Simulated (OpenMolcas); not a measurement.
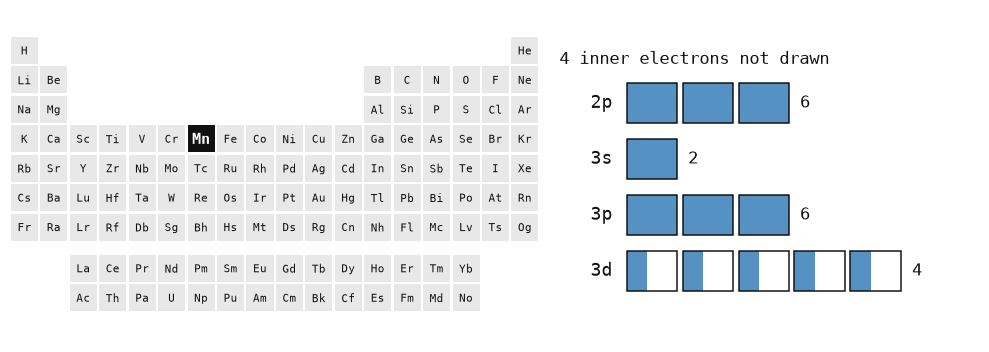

Left, the place of manganese in the periodic table; right, the outer shells of the leading configuration of the lowest level: a box for each of the 2l + 1 orbitals, shaded by the share of the shell that is filled, with the electron count at the right.

Multiconfigurational calculation for Mn³⁺ (part 1 of 2)

Mn³⁺, among 5 point charges of −1 e at 2.25 Å, trigonal bipyramid (D3h), axial distortion 0.92, whose field is part of the energies. Computed at this level: state-averaged CASSCF, active space 4 electrons in the shell 3d, basis ANO-RCC-VTZP, DKH2 scalar Hamiltonian, spin-orbit coupling by RASSI with atomic mean-field integrals (OpenMolcas).

**Input file**
```
&GATEWAY
Coord
1

Mn 0.0 0.0 0.0
Basis=ANO-RCC-VTZP
Group=NoSym
NoMove
AngMom=0.0 0.0 0.0
AMFI
XField
5 Angstrom 0
2.250000 0.000000 0.000000 -1.000000
-1.125000 1.948557 0.000000 -1.000000
-1.125000 -1.948557 0.000000 -1.000000
0.000000 0.000000 2.070000 -1.000000
0.000000 0.000000 -2.070000 -1.000000
&SEWARD
&RASSCF
FileOrb=start.orb
Symmetry=1
Spin=5
nActEl=4 0 0
Inactive=9
Ras2=5
CIRoot=5 5 1
SDav=5
CIMx=300
Iter=120 100
PrWF=0.3
OrbListing=Nothing
MaxOrb=0
>>> COPY $Project.JobIph JOB001
&RASSCF
FileOrb=start.orb
Symmetry=1
Spin=3
nActEl=4 0 0
Inactive=9
Ras2=5
CIRoot=45 45 1
SDav=45
CIMx=300
Iter=120 100
PrWF=0.3
OrbListing=Nothing
MaxOrb=0
>>> COPY $Project.JobIph JOB002
&RASSCF
FileOrb=start.orb
Symmetry=1
Spin=1
nActEl=4 0 0
Inactive=9
Ras2=5
CIRoot=50 50 1
SDav=50
CIMx=300
Iter=120 100
PrWF=0.3
OrbListing=Nothing
MaxOrb=0
>>> COPY $Project.JobIph JOB003
&RASSI
NrOfJobIphs=3 5 45 50
1 2 3 4 5
1 2 3 4 5 6 7 8 9 10 11 12 13 14 15 16 17 18 19 20 21 22 23 24 25 26 27
28 29 30 31 32 33 34 35 36 37 38 39 40 41 42 43 44 45
1 2 3 4 5 6 7 8 9 10 11 12 13 14 15 16 17 18 19 20 21 22 23 24 25 26 27
28 29 30 31 32 33 34 35 36 37 38 39 40 41 42 43 44 45 46 47 48 49 50
IphNames
JOB001
JOB002
JOB003
EJob
SpinOrbit
DIPRint=1.0
SOCoupling=1000.0
Subsets=2
Property=9
'ANGMOM' 1 'ANGMOM' 2 'ANGMOM' 3 'MLTPL  1' 1 'MLTPL  1' 2 'MLTPL  1' 3
'AMFI' 1 'AMFI' 2 'AMFI' 3
SOProperty=3
'ANGMOM' 1 'ANGMOM' 2 'ANGMOM' 3
```

The file start.orb holds starting orbitals from an earlier step. A driver script formed the levels outside the program, from RASSI's spin-orbit matrix and the active-space energies, averaged over the components of each term or state.

**Log (extracts)**
```
--- SEWARD ---
Basis set label: MN.ANO-RCC...6S5P3D2F1G.

      Electronic valence basis set:
      ------------------
      Associated Effective Charge  25.000000 au
      Associated Actual Charge     25.000000 au
      Nuclear Model: Point charge

      Shell  nPrim  nBasis  Cartesian Spherical Contaminant
         s      21       6        X
         p      15       5        X
         d      10       3                 X
         f       6       2                 X
         g       4       1                 X
                  Relativistic Douglas-Kroll-Hess integrals:
                    - DKH order of Hamiltonian: 2
                    - DKH order of Properties : 0
                  Atomic mean-field integrals
--- RASSCF ---
Wave function specifications:
      -----------------------------

      Number of closed shell electrons          18
      Number of electrons in active shells       4
      Max number of holes in RAS1 space          0
      Max nr of electrons in RAS3 space          0
      Number of inactive orbitals                9
      Number of active orbitals                  5
      Number of secondary orbitals              45
      Spin quantum number                      2.0
      State symmetry                             1
Orbital specifications:
      -----------------------

      Symmetry species                           1
                                                 a
      Frozen orbitals                            0
      Inactive orbitals                          9
      Active orbitals                            5
      RAS1 orbitals                              0
      RAS2 orbitals                              5
      RAS3 orbitals                              0
      Secondary orbitals                        45
      Deleted orbitals                           0
      Number of basis functions                 59
      Number of CSFs                             5
      Number of root(s) required                 5
      Iter CI   SX   CI       RASSCF       Energy    max ROT     max BLB   max BLB  Level Ln srch  Step   QN
          iter iter root      energy       change     param      element    value   shift minimum  type update
 Nr of preliminary CI iterations:   1
      Total energies have been shifted. Add                -1000.00 au
        1   1   12    0  -158.87131125    0.00E+00  -1.83E-01*   9  23 1 -3.38E-01*  0.00   0.00    SX    NO
        2   1   13    0  -159.03129333   -1.60E-01* -5.24E-02    7  21 1  2.27E-01*  0.17   0.00    SX    NO
        3   1   12    0  -159.05374291   -2.24E-02* -3.26E-02    9  23 1 -9.15E-02*  0.02   0.00    SX    NO
        4   1   12    0  -159.05830937   -4.57E-03*  1.93E-02    7  21 1  5.34E-02*  0.10   0.00    SX    NO
        5   1   12    0  -159.05987068   -1.56E-03*  6.90E-03    9  23 1 -2.88E-02*  0.05   0.65    QN   YES
        6   1    8    0  -159.06053733   -6.67E-04* -1.42E-04    9  23 1 -6.72E-04*  0.07   1.02    QN   YES
        7   1    8    0  -159.06053763   -3.03E-07*  6.33E-05   12  16 1 -3.51E-05   0.07   0.91    QN   YES
        8   1    7    0  -159.06053764   -8.68E-09   1.73E-05   12  16 1  1.21E-05   0.07   0.82    QN   YES
      Convergence after  8 iterations
        9   1    7    0  -159.06053764   -6.20E-10   1.73E-05   12  16 1 -1.83E-06   0.07   0.82    QN   YES
      Natural orbitals and occupation numbers for root  1
      sym 1:   1.000000   1.000000  -0.000000   1.000000   1.000000
      Natural orbitals and occupation numbers for root  2
      sym 1:   1.000000  -0.000000   1.000000   1.000000   1.000000
      Natural orbitals and occupation numbers for root  3
      sym 1:   1.000000   1.000000   1.000000   0.000000   1.000000
::    RASSCF root number  1 Total energy:  -1159.06836285
::    RASSCF root number  2 Total energy:  -1159.06097529
::    RASSCF root number  3 Total energy:  -1159.06097529
::    RASSCF root number  4 Total energy:  -1159.05618738
::    RASSCF root number  5 Total energy:  -1159.05618738
--- RASSCF ---
Wave function specifications:
      -----------------------------

      Number of closed shell electrons          18
      Number of electrons in active shells       4
      Max number of holes in RAS1 space          0
      Max nr of electrons in RAS3 space          0
      Number of inactive orbitals                9
      Number of active orbitals                  5
      Number of secondary orbitals              45
      Spin quantum number                      1.0
      State symmetry                             1
Orbital specifications:
      -----------------------

      Symmetry species                           1
                                                 a
      Frozen orbitals                            0
      Inactive orbitals                          9
      Active orbitals                            5
      RAS1 orbitals                              0
      RAS2 orbitals                              5
      RAS3 orbitals                              0
      Secondary orbitals                        45
      Deleted orbitals                           0
      Number of basis functions                 59
      Number of CSFs                            45
      Number of root(s) required                45
      Iter CI   SX   CI       RASSCF       Energy    max ROT     max BLB   max BLB  Level Ln srch  Step   QN
          iter iter root      energy       change     param      element    value   shift minimum  type update
 Nr of preliminary CI iterations:   1
      Total energies have been shifted. Add                -1000.00 au
        1   1   11    0  -158.89666905    0.00E+00  -1.61E-02   14  31 1 -1.68E-02*  0.06   0.00    SX    NO
        2   1   11    0  -158.89757808   -9.09E-04*  5.71E-03    7  21 1 -1.81E-02*  0.04   0.00    SX    NO
        3   1   10    0  -158.89771340   -1.35E-04*  3.56E-03    7  21 1  7.90E-03*  0.05   0.00    SX    NO
        4   1   10    0  -158.89775492   -4.15E-05*  1.94E-03    7  21 1 -5.12E-03*  0.05   0.00    SX    NO
        5   1    9    0  -158.89776856   -1.36E-05*  7.15E-04    7  21 1  2.90E-03*  0.05   0.63    QN   YES
        6   1    5    0  -158.89777557   -7.01E-06*  6.54E-06   14  31 1 -8.77E-06   0.05   1.00    QN   YES
        7   1    4    0  -158.89777558   -3.12E-10   6.01E-07    6  17 1  2.22E-06   0.05   1.07    QN   YES
      Convergence after  7 iterations
        8   1    4    0  -158.89777558   -7.50E-12   6.01E-07    9  23 1 -3.88E-07   0.05   1.07    QN   YES
      Natural orbitals and occupation numbers for root  1
      sym 1:   0.886784   0.999996   0.226432   1.000004   0.886784
      Natural orbitals and occupation numbers for root  2
      sym 1:   0.886784   1.000004   0.226432   0.999996   0.886784
      Natural orbitals and occupation numbers for root  3
      sym 1:   0.788690   1.112425   0.197769   1.112425   0.788690
::    RASSCF root number  1 Total energy:  -1158.95852996
::    RASSCF root number  2 Total energy:  -1158.95852996
::    RASSCF root number  3 Total energy:  -1158.95769074
::    RASSCF root number  4 Total energy:  -1158.95769031
::    RASSCF root number  5 Total energy:  -1158.95482208
::    RASSCF root number  6 Total energy:  -1158.95482208
::    RASSCF root number  7 Total energy:  -1158.95439593
::    RASSCF root number  8 Total energy:  -1158.95439593
::    RASSCF root number  9 Total energy:  -1158.95187301
::    RASSCF root number 10 Total energy:  -1158.95187301
::    RASSCF root number 11 Total energy:  -1158.95129040
::    RASSCF root number 12 Total energy:  -1158.94511838
::    RASSCF root number 13 Total energy:  -1158.94267088
::    RASSCF root number 14 Total energy:  -1158.94267088
::    RASSCF root number 15 Total energy:  -1158.93989402
::    RASSCF root number 16 Total energy:  -1158.93989402
::    RASSCF root number 17 Total energy:  -1158.93910879
::    RASSCF root number 18 Total energy:  -1158.93910879
::    RASSCF root number 19 Total energy:  -1158.93737019
::    RASSCF root number 20 Total energy:  -1158.93736699
::    RASSCF root number 21 Total energy:  -1158.93396348
::    RASSCF root number 22 Total energy:  -1158.93020236
::    RASSCF root number 23 Total energy:  -1158.92812114
::    RASSCF root number 24 Total energy:  -1158.92812114
::    RASSCF root number 25 Total energy:  -1158.92575278
::    RASSCF root number 26 Total energy:  -1158.92575278
::    RASSCF root number 27 Total energy:  -1158.92523575
::    RASSCF root number 28 Total energy:  -1158.92523575
::    RASSCF root number 29 Total energy:  -1158.92221354
::    RASSCF root number 30 Total energy:  -1158.92221231
--- RASSCF ---
Wave function specifications:
      -----------------------------

      Number of closed shell electrons          18
      Number of electrons in active shells       4
      Max number of holes in RAS1 space          0
      Max nr of electrons in RAS3 space          0
      Number of inactive orbitals                9
      Number of active orbitals                  5
      Number of secondary orbitals              45
      Spin quantum number                      0.0
      State symmetry                             1
Orbital specifications:
      -----------------------

      Symmetry species                           1
                                                 a
      Frozen orbitals                            0
      Inactive orbitals                          9
      Active orbitals                            5
      RAS1 orbitals                              0
      RAS2 orbitals                              5
      RAS3 orbitals                              0
      Secondary orbitals                        45
      Deleted orbitals                           0
      Number of basis functions                 59
      Number of CSFs                            50
      Number of root(s) required                50
      Iter CI   SX   CI       RASSCF       Energy    max ROT     max BLB   max BLB  Level Ln srch  Step   QN
          iter iter root      energy       change     param      element    value   shift minimum  type update
 Nr of preliminary CI iterations:   1
      Total energies have been shifted. Add                -1000.00 au
        1   1   11    0  -158.81694905    0.00E+00   7.27E-03   14  31 1 -7.46E-03*  0.05   0.00    SX    NO
        2   1   10    0  -158.81717641   -2.27E-04*  2.58E-03    7  21 1 -9.14E-03*  0.04   0.00    SX    NO
        3   1   10    0  -158.81721090   -3.45E-05*  1.60E-03    7  21 1  4.14E-03*  0.04   0.00    SX    NO
        4   1    9    0  -158.81722179   -1.09E-05*  8.91E-04    7  21 1 -2.69E-03*  0.04   0.00    SX    NO
        5   1    9    0  -158.81722551   -3.72E-06*  3.32E-04    8  22 1  1.55E-03*  0.04   0.63    QN   YES
        6   1    4    0  -158.81722751   -2.00E-06*  2.02E-06    6  17 1  2.95E-06   0.04   1.00    QN   YES
        7   1    3    0  -158.81722751   -4.09E-11   1.89E-07    6  17 1  9.68E-07   0.04   1.14    QN   YES
      Convergence after  7 iterations
        8   1    3    0  -158.81722751   -1.14E-12   1.89E-07    9  23 1 -1.09E-07   0.04   1.14    QN   YES
      Natural orbitals and occupation numbers for root  1
      sym 1:   1.000000   1.000000   0.000000   1.000000   1.000000
      Natural orbitals and occupation numbers for root  2
      sym 1:   1.000000   1.000000   0.000000   1.000000   1.000000
      Natural orbitals and occupation numbers for root  3
      sym 1:   0.661257   1.250971   0.175544   1.250971   0.661257
::    RASSCF root number  1 Total energy:  -1158.90931494
::    RASSCF root number  2 Total energy:  -1158.90931494
::    RASSCF root number  3 Total energy:  -1158.90335987
::    RASSCF root number  4 Total energy:  -1158.90255055
::    RASSCF root number  5 Total energy:  -1158.90255055
::    RASSCF root number  6 Total energy:  -1158.90161679
::    RASSCF root number  7 Total energy:  -1158.90161679
::    RASSCF root number  8 Total energy:  -1158.90040311
::    RASSCF root number  9 Total energy:  -1158.90040311
::    RASSCF root number 10 Total energy:  -1158.89983796
::    RASSCF root number 11 Total energy:  -1158.89983796
::    RASSCF root number 12 Total energy:  -1158.89931035
::    RASSCF root number 13 Total energy:  -1158.89931023
::    RASSCF root number 14 Total energy:  -1158.89524872
::    RASSCF root number 15 Total energy:  -1158.89524624
::    RASSCF root number 16 Total energy:  -1158.89503112
::    RASSCF root number 17 Total energy:  -1158.89503112
::    RASSCF root number 18 Total energy:  -1158.89133090
::    RASSCF root number 19 Total energy:  -1158.89133090
::    RASSCF root number 20 Total energy:  -1158.89034986
::    RASSCF root number 21 Total energy:  -1158.88717250
::    RASSCF root number 22 Total energy:  -1158.88717250
::    RASSCF root number 23 Total energy:  -1158.86563286
::    RASSCF root number 24 Total energy:  -1158.85578572
::    RASSCF root number 25 Total energy:  -1158.85578572
::    RASSCF root number 26 Total energy:  -1158.85061554
::    RASSCF root number 27 Total energy:  -1158.84783293
::    RASSCF root number 28 Total energy:  -1158.84783293
::    RASSCF root number 29 Total energy:  -1158.82575683
::    RASSCF root number 30 Total energy:  -1158.82574981
```

(Continued in part 2.) Outcome of the run: converged.

Time and hardware: the OpenMolcas run behind this took 37 s of wall time on one thread (processor not recorded).
